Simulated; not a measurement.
Run report: CH6B2Si, geometry relaxation

The run: geometry relaxation of CH6B2Si. Method and program: RKS PBE-D4/def2-SVP.

Figures and captions count atoms from 1; the log counts them from 0 in places.

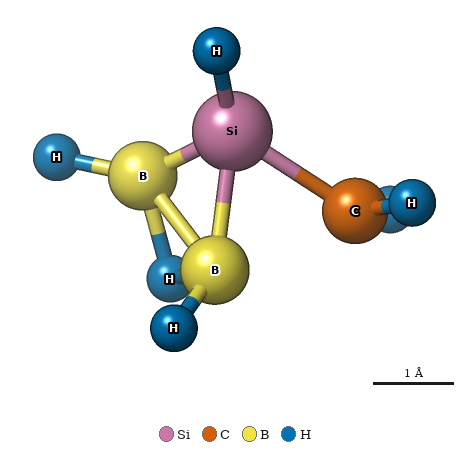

Fig. 1: The input geometry (ball-and-stick view, seen at a tilt). Bond lengths as drawn: B–B 1.73 Å, B–H 1.18 to 1.37 Å, B–Si 1.46 to 1.76 Å, C–H 1.06 Å, C–Si 1.85 Å and H–Si 1.42 Å.

**Input file**
```yaml
crystal:
  periodic: [false, false, false]
  atoms:
    - {symbol: Si, position_ang: [0.110811, -0.903376, -0.184564]}
    - {symbol: C, position_ang: [-1.415889, 0.141874, -0.242473]}
    - {symbol: B, position_ang: [0.210408, 0.600305, 0.726135]}
    - {symbol: B, position_ang: [1.321720, -0.122145, -0.386198]}
    - {symbol: H, position_ang: [-1.671021, 0.551286, -1.186343]}
    - {symbol: H, position_ang: [-2.255617, -0.257967, 0.266039]}
    - {symbol: H, position_ang: [0.968020, 1.185300, -0.169847]}
    - {symbol: H, position_ang: [0.178429, -2.239858, 0.290457]}
    - {symbol: H, position_ang: [0.531666, 0.910602, 1.829635]}
    - {symbol: H, position_ang: [2.471344, -0.184831, -0.658824]}
basis:
  gaussian: {orbitals: def2-SVP}
hamiltonian: {xc: pbe, dispersion: d4}
relax: {f_tol: 0.03, max_steps: 250}
```

Command:
```bash
dft run in.yaml --threads 2 --pin off --events-out ev --progress --plain --max-ram 4352MiB
```

**The program's output**
```
Functional definition: PBE
  name "PBE"
  cite "Perdew, Burke & Ernzerhof, Phys. Rev. Lett. 77, 3865 (1996) doi:10.1103/PhysRevLett.77.3865"
  parent pbe
  parameter kappa = 0.804
  parameter beta = 0.06672455060314922
  exchange = pbe_x(kappa = kappa, mu = beta*pi^2/3)
  correlation = pbe_c(beta = beta)
1010 factors; their error is unknown
mean field evaluation 1: about -10336.0306 eV, gradient 5.5e1 eV
mean field evaluation 2: about -10323.3416 eV, gradient 8.2e1 eV
mean field evaluation 4: about -10345.1417 eV, gradient 8.9e0 eV
mean field evaluation 8: about -10345.3944 eV, gradient 1.6e-1 eV
mean field evaluation 16: about -10345.3393 eV, gradient 1.6e-4 eV
mean field -10345.33925865 eV, -380.1842054325 hartree, gradient 4.6e-5 eV, S^2 0.000000; 0 other end points of the search recorded, 0 dependent functions left out
the calculation of the forces begins
reference -10345.33929407 eV, -380.1842067344 hartree; 18, 18 occupied and 72, 72 virtual orbitals, 1010 factors
relax step   1: F+E_penalty+E_count = -10345.54658979 eV  Δ(F+E_penalty+E_count) = +0.000e0 eV  max|allowed force component| = 1.862e1 eV/Å  Δτ_max = 0.0000 Å  (28 SCF iters, accepted)
these checks for a lower state are left out or cut short: starts, cluster_reference, orbital_swaps, neighbouring_geometries, increment
1010 factors; their error is unknown
mean field -10349.15738883 eV, -380.3245191287 hartree, gradient 1.4e-5 eV, S^2 0.000000; 0 other end points of the search recorded, 0 dependent functions left out
the calculation of the forces begins
reference -10349.15742435 eV, -380.3245204339 hartree; 18, 18 occupied and 72, 72 virtual orbitals, 1010 factors
relax step   2: F+E_penalty+E_count = -10349.35971913 eV  Δ(F+E_penalty+E_count) = -3.813e0 eV  max|allowed force component| = 8.167e0 eV/Å  Δτ_max = 0.1955 Å  (36 SCF iters, accepted)
these checks for a lower state are left out or cut short: starts, cluster_reference, orbital_swaps, neighbouring_geometries, increment
1010 factors; their error is unknown
mean field evaluation 32: about -10350.8059 eV, gradient 7.2e-4 eV
mean field -10350.80586767 eV, -380.3850996087 hartree, gradient 1.1e-5 eV, S^2 0.000000; 0 other end points of the search recorded, 0 dependent functions left out
the calculation of the forces begins
reference -10350.80590323 eV, -380.3851009155 hartree; 18, 18 occupied and 72, 72 virtual orbitals, 1010 factors
relax step   3: F+E_penalty+E_count = -10351.00671776 eV  Δ(F+E_penalty+E_count) = -1.647e0 eV  max|allowed force component| = 2.874e0 eV/Å  Δτ_max = 0.1945 Å  (37 SCF iters, accepted)
these checks for a lower state are left out or cut short: starts, cluster_reference, orbital_swaps, neighbouring_geometries, increment
1010 factors; their error is unknown
mean field -10351.06608648 eV, -380.3946624734 hartree, gradient 2.3e-5 eV, S^2 0.000000; 0 other end points of the search recorded, 0 dependent functions left out
the calculation of the forces begins
reference -10351.06612188 eV, -380.3946637746 hartree; 18, 18 occupied and 72, 72 virtual orbitals, 1010 factors
relax step   4: F+E_penalty+E_count = -10351.26695782 eV  Δ(F+E_penalty+E_count) = -2.602e-1 eV  max|allowed force component| = 1.447e0 eV/Å  Δτ_max = 0.2000 Å  (28 SCF iters, accepted)
these checks for a lower state are left out or cut short: starts, cluster_reference, orbital_swaps, neighbouring_geometries, increment
1010 factors; their error is unknown
mean field -10351.15984878 eV, -380.3981081746 hartree, gradient 1.4e-5 eV, S^2 0.000000; 0 other end points of the search recorded, 0 dependent functions left out
the calculation of the forces begins
reference -10351.15988459 eV, -380.3981094907 hartree; 18, 18 occupied and 72, 72 virtual orbitals, 1010 factors
relax step   5: F+E_penalty+E_count = -10351.35953825 eV  Δ(F+E_penalty+E_count) = -9.258e-2 eV  max|allowed force component| = 1.887e-1 eV/Å  Δτ_max = 0.0665 Å  (31 SCF iters, accepted)
these checks for a lower state are left out or cut short: starts, cluster_reference, orbital_swaps, neighbouring_geometries, increment
1010 factors; their error is unknown
mean field -10351.16452522 eV, -380.3982800304 hartree, gradient 1.2e-5 eV, S^2 0.000000; 0 other end points of the search recorded, 0 dependent functions left out
the calculation of the forces begins
reference -10351.16456101 eV, -380.3982813458 hartree; 18, 18 occupied and 72, 72 virtual orbitals, 1010 factors
relax step   6: F+E_penalty+E_count = -10351.36412932 eV  Δ(F+E_penalty+E_count) = -4.591e-3 eV  max|allowed force component| = 7.972e-2 eV/Å  Δτ_max = 0.0405 Å  (31 SCF iters, accepted)
these checks for a lower state are left out or cut short: starts, cluster_reference, orbital_swaps, neighbouring_geometries, increment
1010 factors; their error is unknown
mean field -10351.16544615 eV, -380.3983138740 hartree, gradient 1.2e-5 eV, S^2 0.000000; 0 other end points of the search recorded, 0 dependent functions left out
the calculation of the forces begins
reference -10351.16548195 eV, -380.3983151895 hartree; 18, 18 occupied and 72, 72 virtual orbitals, 1010 factors
relax step   7: F+E_penalty+E_count = -10351.36513415 eV  Δ(F+E_penalty+E_count) = -1.005e-3 eV  max|allowed force component| = 4.720e-2 eV/Å  Δτ_max = 0.0104 Å  (32 SCF iters, accepted)
these checks for a lower state are left out or cut short: starts, cluster_reference, orbital_swaps, neighbouring_geometries, increment
1010 factors; their error is unknown
mean field evaluation 64: about -10351.2234 eV, gradient 8.0e-4 eV
mean field -10351.16561354 eV, -380.3983200254 hartree, gradient 1.2e-5 eV, S^2 0.000000; 0 other end points of the search recorded, 0 dependent functions left out
the calculation of the forces begins
reference -10351.16564934 eV, -380.3983213412 hartree; 18, 18 occupied and 72, 72 virtual orbitals, 1010 factors
relax step   8: F+E_penalty+E_count = -10351.36528402 eV  Δ(F+E_penalty+E_count) = -1.499e-4 eV  max|allowed force component| = 2.321e-2 eV/Å  Δτ_max = 0.0113 Å  (32 SCF iters, accepted)
```

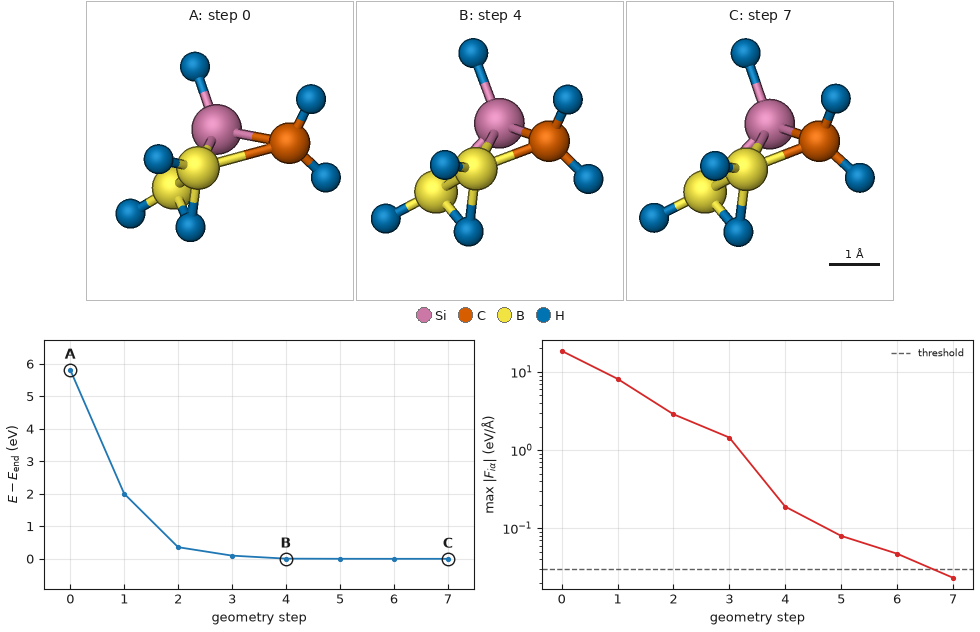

Fig. 2: Frames of the relaxation (ball-and-stick view, seen at a tilt) above the curves, on which the letters mark them (the first geometry is step 0 here and step 1 in the log).

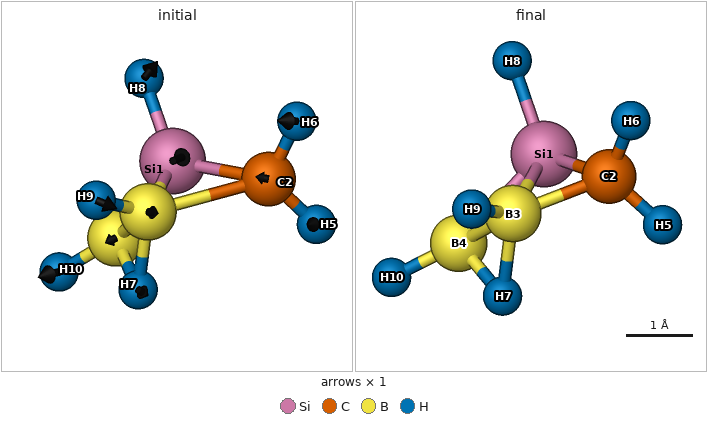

Fig. 3: Before (left) and after (right) the relaxation, at one scale (ball-and-stick view, seen at a tilt). The black arrows give the displacements, at true length. Over 7 geometry steps the energy falls by 5.819 eV. The largest force component goes from 19 to 0.023 eV/Å. The largest move after the best rigid fit is that of Si1, 0.54 Å. Largest moves by element: Si 0.54 Å, H 0.46 Å, B 0.21 Å, C 0.21 Å. Among the contacts that change: Si1–B4 1.455 → 1.929 Å, Si1–B3 1.761 → 2.130 Å, C2–B3 1.948 → 1.592 Å, Si1–H8 1.420 → 1.512 Å. Among the angles that change: C2–Si1–B4 112.3° → 91.7°, Si1–C2–B3 55.2° → 74.5°, C2–Si1–B3 65.2° → 46.1°. (Atoms are counted from 1 in the order of the input.)

```
1010 factors; their error is unknown
mean field -10351.16561354 eV, -380.3983200254 hartree, gradient 1.2e-5 eV, S^2 0.000000; 1 other end points of the search recorded, 0 dependent functions left out
the calculation of the forces begins
reference -10351.16564934 eV, -380.3983213412 hartree; 18, 18 occupied and 72, 72 virtual orbitals, 1010 factors
Total energy: -10351.36531983 eV, -380.4056590962 hartree
Atom 0 at    -0.000044    -1.240535    -0.592979 Å, force    -0.007346    -0.012327     0.003357 eV/Å
Atom 1 at    -1.261809     0.100415    -0.106386 Å, force     0.011602    -0.011363    -0.002015 eV/Å
Atom 2 at     0.119398     0.560000     0.539266 Å, force     0.004533     0.010451     0.009954 eV/Å
Atom 3 at     1.479168    -0.038483    -0.298636 Å, force    -0.015073     0.006350    -0.023211 eV/Å
Atom 4 at    -1.642373     0.679683    -0.965461 Å, force     0.000845     0.008831    -0.004451 eV/Å
Atom 5 at    -2.076181    -0.153663     0.595983 Å, force     0.008454    -0.003842    -0.002489 eV/Å
Atom 6 at     0.919106     1.182777    -0.409050 Å, force    -0.003029     0.001414     0.004394 eV/Å
Atom 7 at    -0.053622    -2.521075     0.209736 Å, force    -0.002926     0.000304     0.001601 eV/Å
Atom 8 at     0.284685     1.075127     1.628171 Å, force    -0.002450     0.002585     0.004628 eV/Å
Atom 9 at     2.681543     0.036944    -0.316629 Å, force     0.005389    -0.002403     0.008232 eV/Å
Dipole moment:    -0.168950    -0.023560    -0.106373 e Å
```

**Trajectory as extended XYZ (Å, eV, eV/Å), 8 frames, from step=1 to step=8**
```
10
Properties=species:S:1:pos:R:3:forces:R:3 step=1 energy=-10345.54659
Si    0.1108   -0.9034   -0.1846  -18.6220 -15.7806  -1.5391
C    -1.4159    0.1419   -0.2425    3.3991  -0.4101   2.2672
B     0.2104    0.6003    0.7261   -0.9317   3.5455   0.8645
B     1.3217   -0.1221   -0.3862   16.7531  12.1154  -2.6607
H    -1.6710    0.5513   -1.1863    0.1819   1.0780  -1.2951
H    -2.2556   -0.2580    0.2660   -1.1531  -0.2686   1.2465
H     0.9680    1.1853   -0.1698    0.4042   0.5108  -0.3808
H     0.1784   -2.2399    0.2905   -0.2190  -1.6916   0.6346
H     0.5317    0.9106    1.8296   -0.4013   0.6304   0.4255
H     2.4713   -0.1848   -0.6588    0.5888   0.2707   0.4375
10
Properties=species:S:1:pos:R:3:forces:R:3 step=2 energy=-10349.35972
Si    0.0729   -1.0301   -0.3083   -7.7430  -8.1672  -1.8495
C    -1.3763    0.0921   -0.1718    1.9232   0.5899   0.7242
B     0.1634    0.5840    0.6194   -0.9117   1.7144   0.9166
B     1.3959   -0.1080   -0.4124    6.8139   5.8425  -0.2255
H    -1.6220    0.6651   -1.0837    0.1012  -0.0324   0.1030
H    -2.2501   -0.2157    0.4140   -0.0187   0.1490   0.3729
H     0.9779    1.1962   -0.2416    0.1793   0.1093  -0.3217
H     0.1230   -2.3841    0.2645   -0.1451  -0.5753   0.2483
H     0.3748    0.9934    1.7474   -0.2674   0.2239  -0.2179
H     2.5905   -0.1116   -0.5435    0.0682   0.1460   0.2495
10
Properties=species:S:1:pos:R:3:forces:R:3 step=3 energy=-10351.00672
Si    0.0175   -1.1536   -0.4480   -1.7756  -2.8743  -1.0207
C    -1.3010    0.1035   -0.1253    0.0733   0.5846   0.2237
B     0.1120    0.5647    0.5815   -0.0949   0.5151   0.4537
B     1.4317   -0.0674   -0.3828    1.6221   1.9184   0.3563
H    -1.5893    0.6690   -1.0423    0.0808  -0.2029   0.3176
H    -2.1891   -0.1560    0.4917    0.3330   0.1810   0.0165
H     0.9545    1.2102   -0.2726    0.0679  -0.0835  -0.2559
H     0.0706   -2.4709    0.2677   -0.1338  -0.1063   0.0341
H     0.3120    1.0278    1.7001   -0.2027  -0.0374  -0.2746
H     2.6310   -0.0460   -0.4862    0.0298   0.1054   0.1492
10
Properties=species:S:1:pos:R:3:forces:R:3 step=4 energy=-10351.26696
Si    0.0110   -1.2002   -0.5740   -0.9248  -1.3933  -0.2102
C    -1.2655    0.0870   -0.0840   -0.2564   0.4223  -0.0797
B     0.1341    0.5525    0.5377   -0.4791   0.2451   0.1968
B     1.4410   -0.0558   -0.3200    1.4469   0.9731  -0.0219
H    -1.5866    0.6290   -0.9969   -0.1298   0.0502   0.2644
H    -2.1036   -0.0915    0.6292    0.2729  -0.0843  -0.3153
H     0.9034    1.1938   -0.4128    0.0778  -0.1874   0.0428
H    -0.0113   -2.5061    0.1768    0.0180  -0.0916   0.0242
H     0.2799    1.0518    1.6264    0.0620   0.1023   0.1718
H     2.6474    0.0208   -0.2984   -0.0877  -0.0365  -0.0728
10
Properties=species:S:1:pos:R:3:forces:R:3 step=5 energy=-10351.35954
Si   -0.0037   -1.2462   -0.5742   -0.0943  -0.0684  -0.0470
C    -1.2621    0.1069   -0.0988   -0.0812  -0.0597  -0.0470
B     0.1202    0.5525    0.5534   -0.0527   0.0291   0.0123
B     1.4641   -0.0402   -0.3100    0.1887   0.0705  -0.0203
H    -1.6003    0.6874   -0.9773   -0.0122  -0.0498   0.0418
H    -2.1095   -0.1273    0.5735    0.1017   0.0177  -0.0044
H     0.9101    1.1830   -0.3978   -0.0074   0.0102   0.0231
H    -0.0138   -2.5319    0.2241   -0.0621   0.0358  -0.0013
H     0.2787    1.0589    1.6459    0.0241   0.0200   0.0141
H     2.6663    0.0380   -0.3548   -0.0047  -0.0055   0.0287
10
Properties=species:S:1:pos:R:3:forces:R:3 step=6 energy=-10351.36413
Si   -0.0015   -1.2421   -0.5914   -0.0064   0.0180   0.0508
C    -1.2629    0.0994   -0.1004    0.0764   0.0233  -0.0797
B     0.1221    0.5590    0.5448   -0.0677  -0.0494  -0.0210
B     1.4770   -0.0335   -0.3083   -0.0296  -0.0458   0.0300
H    -1.6272    0.6713   -0.9722   -0.0102   0.0223   0.0236
H    -2.0908   -0.1467    0.5876    0.0256  -0.0114   0.0301
H     0.9195    1.1874   -0.4012   -0.0120   0.0285  -0.0133
H    -0.0518   -2.5196    0.2176    0.0138   0.0047  -0.0124
H     0.2857    1.0679    1.6369    0.0100   0.0032  -0.0042
H     2.6798    0.0380   -0.3293   -0.0001   0.0068  -0.0040
10
Properties=species:S:1:pos:R:3:forces:R:3 step=7 energy=-10351.36513
Si   -0.0016   -1.2433   -0.5924    0.0107   0.0183   0.0218
C    -1.2613    0.0989   -0.1044    0.0118   0.0193  -0.0472
B     0.1196    0.5579    0.5417    0.0013  -0.0092   0.0047
B     1.4767   -0.0358   -0.3049   -0.0117  -0.0223   0.0090
H    -1.6315    0.6790   -0.9681   -0.0109  -0.0015   0.0117
H    -2.0817   -0.1490    0.5920   -0.0013  -0.0119   0.0145
H     0.9173    1.1858   -0.4049   -0.0022   0.0043  -0.0052
H    -0.0512   -2.5208    0.2157    0.0015   0.0016  -0.0049
H     0.2840    1.0703    1.6322    0.0032  -0.0010  -0.0026
H     2.6795    0.0381   -0.3228   -0.0024   0.0024  -0.0019
10
Properties=species:S:1:pos:R:3:forces:R:3 step=8 energy=-10351.36528
Si    0.0000   -1.2405   -0.5930   -0.0073  -0.0123   0.0034
C    -1.2618    0.1004   -0.1064    0.0116  -0.0114  -0.0020
B     0.1194    0.5600    0.5393    0.0045   0.0105   0.0100
B     1.4792   -0.0385   -0.2986   -0.0151   0.0063  -0.0232
H    -1.6424    0.6797   -0.9655    0.0008   0.0088  -0.0045
H    -2.0762   -0.1537    0.5960    0.0085  -0.0038  -0.0025
H     0.9191    1.1828   -0.4091   -0.0030   0.0014   0.0044
H    -0.0536   -2.5211    0.2097   -0.0029   0.0003   0.0016
H     0.2847    1.0751    1.6282   -0.0024   0.0026   0.0046
H     2.6815    0.0369   -0.3166    0.0054  -0.0024   0.0082
```

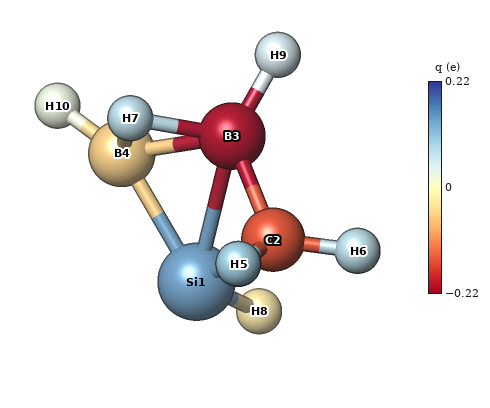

Fig. 4: Mulliken charges, as the colour of each atom (ball-and-stick view, seen at a tilt; atoms are numbered from 1 in the order of the input). By element: Si +0.14, C −0.15, B −0.21 to −0.06 and H −0.03 to +0.09 e.

**Results in brief**

| quantity | value |
| --- | --- |
| outcome | converged |
| total energy | −10351.3653 eV |
| mean-field energy | −10351.1656 eV |
| dispersion energy | −0.1997 eV |
| SCF solution under orbital rotations | stable |
| largest force (length of the vector) at the end | 0.028 eV/Å |
| dipole moment | 0.97 D |
| hardware | 2 threads of Intel Xeon @ 3.00GHz, 11 GiB of memory available, shared host |
| wall time | 14 s (CPU time 25 s) |
| peak memory | 0.14 GiB |
